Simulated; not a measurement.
**C2H8B2: single-point calculation**

The run: single-point calculation of C2H8B2, multiplicity 5. Method and program: UKS SPW92/def2-SVPD.

Some settings of this run were made unusual or wrong on purpose. The geometry comes from this level: PBE0-D4/def2-TZVP.

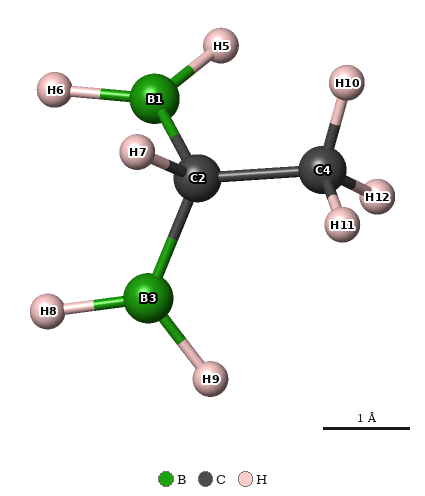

Figure 1. The input geometry (ball-and-stick view, seen at a tilt; atoms are numbered from 1 in the order of the input). Bond lengths as drawn: B–C 1.55 Å, B–H 1.20 Å, C–C 1.52 Å and C–H 1.09 to 1.11 Å.

**Input file**
```yaml
crystal:
  periodic: [false, false, false]
  atoms:
    - {symbol: B, position_ang: [-1.092199, 1.029959, -0.223819]}
    - {symbol: C, position_ang: [0.185918, 0.218970, 0.105212]}
    - {symbol: B, position_ang: [-0.098194, -0.526587, 1.432972]}
    - {symbol: C, position_ang: [0.844965, -0.561839, -1.023755]}
    - {symbol: H, position_ang: [-1.654381, 0.882482, -1.272497]}
    - {symbol: H, position_ang: [-1.532879, 1.811486, 0.567939]}
    - {symbol: H, position_ang: [0.817166, 1.045231, 0.502558]}
    - {symbol: H, position_ang: [-0.427965, 0.081653, 2.409274]}
    - {symbol: H, position_ang: [0.006734, -1.719256, 1.496688]}
    - {symbol: H, position_ang: [1.069751, 0.073251, -1.883964]}
    - {symbol: H, position_ang: [1.777196, -1.034265, -0.705032]}
    - {symbol: H, position_ang: [0.180889, -1.356283, -1.371576]}
basis:
  gaussian: {orbitals: def2-SVPD}
magnetization: {spin_polarized: true, initial_magnetization: 4}
hamiltonian: {xc: {name: SPW92}}
```

Launched with:
```bash
dft run in.yaml --threads 2 --pin off --events-out ev --progress --plain --max-ram 4352MiB
```

**Log**
```
Functional definition: SPW92
  name "SPW92"
  cite "Dirac, Proc. Camb. Phil. Soc. 26, 376 (1930) doi:10.1017/S0305004100016108"
  cite "Slater, Phys. Rev. 81, 385 (1951) doi:10.1103/PhysRev.81.385"
  cite "Perdew & Wang, Phys. Rev. B 45, 13244 (1992) doi:10.1103/PhysRevB.45.13244"
  exchange = slater_x
  correlation = pw_c
1168 factors; their error is unknown
mean field evaluation 1: about -3494.0513 eV, gradient 4.6e1 eV
mean field evaluation 2: about -3442.3532 eV, gradient 9.8e1 eV
mean field evaluation 4: about -3501.7681 eV, gradient 2.4e1 eV
mean field evaluation 8: about -3505.8713 eV, gradient 6.3e0 eV
mean field evaluation 16: about -3506.3670 eV, gradient 1.2e-5 eV
mean field evaluation 32: about -3506.2999 eV, gradient 2.9e0 eV
mean field evaluation 64: about -3506.2077 eV, gradient 1.8e0 eV
mean field -3506.36702545 eV, -128.8566114843 hartree, gradient 1.2e-5 eV, S^2 6.003502; 8 other end points of the search recorded, 0 dependent functions left out
reference -3506.36708607 eV, -128.8566137122 hartree; 17, 13 occupied and 127, 131 virtual orbitals, 1168 factors
Total energy: -3506.36708607 eV, -128.8566137122 hartree
```

**What the run reported**

| quantity | value |
| --- | --- |
| outcome | converged |
| total energy | −3506.3671 eV |
| ⟨S²⟩ | 6.004 |
| SCF solution under orbital rotations | stable |
| hardware | 2 threads of Arm Neoverse V1, 23 GiB of memory available, shared host |
| wall time | 7.5 s (CPU time 14 s) |
| peak memory | 0.41 GiB |

**Diagnosis**

This input holds a deliberate fault: spin. The program still converged, but the numbers can't be taken as results for the intended system.
